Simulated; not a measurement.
# Al2Ru: substituted relatives

What happens to the structure of Al2Ru under Ru → Si? Each swap replaces an element on all its sites; cell and atoms are relaxed again.

Computed with an electronic-structure code (DFT r2SCAN, scalar-relativistic, plane waves, PAW, unless a step's input says otherwise).

1 further run of the same task is left out (set aside as unsound or not needed). Runs told in other sessions of the task aren't counted.

## (1) The starting structure

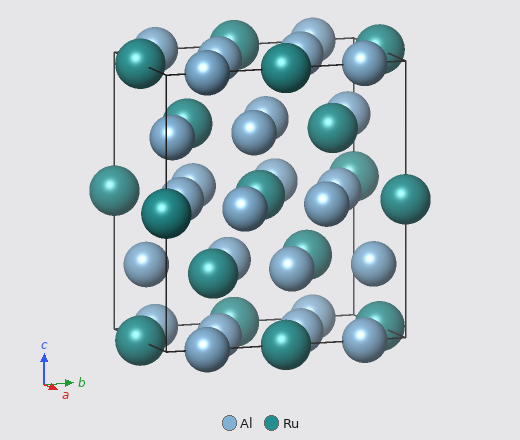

Start, viewed slightly off an axis; aluminium light blue, ruthenium teal. The cell drawn here is the conventional one.

Coordinates:

```xyz
6
Lattice="0.0000 3.9895 4.3915 2.3534 0.0000 4.3915 2.3534 3.9895 0.0000" Properties=species:S:1:pos:R:3 pbc="T T T"
Al    1.1767    0.6307    2.1957
Al    1.1767    3.3588    2.1957
Al    2.3534    1.3640    4.3915
Al    2.3534    6.6150    4.3915
Ru    3.5300    5.9843    6.5872
Ru    2.3534    3.9895    4.3915
```

It goes back to an entry of the Materials Project, which need not be the stable form.

This cell was relaxed beforehand with the same method: volume 13.74 Å³/atom, gap on the mesh 0.18 eV.

## (2) Swap Ru → Si

The start of Al2Si: fractional positions of relaxed Al2Ru, cell scaled by 0.939, a guess from tabulated radii.

## (3) Quick check of gap, pressure and forces (Al2Si)

File input.yaml:

```yaml
crystal:
  lattice:
    - [0.0, 3.7463595329, 4.1238097942]
    - [2.2099318654, 0.0, 4.1238097942]
    - [2.2099318654, 3.7463595329, 0.0]
  atoms:
    - { symbol: Al, position: [0.0790459565, 0.4209540435, 0.0790459565] }
    - { symbol: Al, position: [0.4209540435, 0.0790459565, 0.4209540435] }
    - { symbol: Al, position: [0.1709540435, 0.8290459565, 0.1709540435] }
    - { symbol: Al, position: [0.8290459565, 0.1709540435, 0.8290459565] }
    - { symbol: Si, position: [0.75, 0.75, 0.75] }
    - { symbol: Si, position: [0.5, 0.5, 0.5] }
basis:
  ecutwfc: 500
kpoints:
  mp_grid: { grid: [6, 6, 6] }
hamiltonian:
  xc: r2scan
scf:
  occupations: { method: gaussian, width: 0.1 }
output:
  forces: true
  stress: true
  eigenvalues: true
```

Started as:

```bash
> dft run input.yaml --threads 1 --pin off --max-ram 2560MiB --backend cpu --events-out ev --progress --plain --runs-dir out
```

What it wrote, shortened:

```text
Warning: RAYON_NUM_THREADS=1 ignored (pool sized by the plan → 1); use --threads N
[...]
Pseudopotentials: kind: paw
Pseudopotential: Al, paw, valence charge 3, recommended cutoff 500 eV (meta_gga), Al.paw
Pseudopotential: Si, paw, valence charge 4, recommended cutoff 500 eV (meta_gga), Si.paw
Functional definition: r2SCAN
[...]
Crystal: 6 atoms, lattice volume = 68.284 Å³
Basis set: ecut = 500 eV, 1703 PW (Γ), exchange–correlation on 180×144×128 points (64 copies of the dense FFT grid, shifted against one another)
Bands: 16, of which v1, the nominal top of the filled ones, is band 10 counted from 1 (9 counted from 0)
Symmetry: 8 space group operations
Space group: Fddd (ITA 70), of the structure as read, at distance tolerance 4.1e-5 Å
[...]
--- Forces (eV/Å), atoms counted from 1 ---
  atom   1  Al     0.00000000     0.30736083     0.00000000
  atom   2  Al     0.00000000    -0.30736083     0.00000000
  atom   3  Al     0.00000000    -0.30736083     0.00000000
  atom   4  Al     0.00000000     0.30736083     0.00000000
  atom   5  Si    -0.00000000     0.00000000     0.00000000
  atom   6  Si     0.00000000     0.00000000     0.00000000
[...]
--- Stress (GPa, compression-positive) ---
       52.053741       0.000000       0.000000
        0.000000      50.323413       0.000000
        0.000000       0.000000      55.522906
  P = ⅓ Tr σ = 52.6334 GPa (526.334 kbar)
--- Band table (eV; the first three rows and the last of 46) ---
  k-point 0: bands = ["-2.8617", "5.4051", "5.8287", "7.1277", "8.3807", "8.4487", "8.4583", "9.0358", "9.3326", "10.2342", "10.2662", "10.6749", "12.3252", "15.5249", "16.1280", "17.8777"]
[...]
```

It took 5.4 s on 1 thread of Intel Xeon 6975P-C (Granite Rapids), shared host; peak memory 0.62 GiB.

Read-out: pressure 52.6 GPa, largest force 0.31 eV/Å, gap on this mesh none (metal). With stress or forces this large, a rough relaxation on a coarse mesh goes ahead of the careful one.

(Part 1 of 3 ends here.)
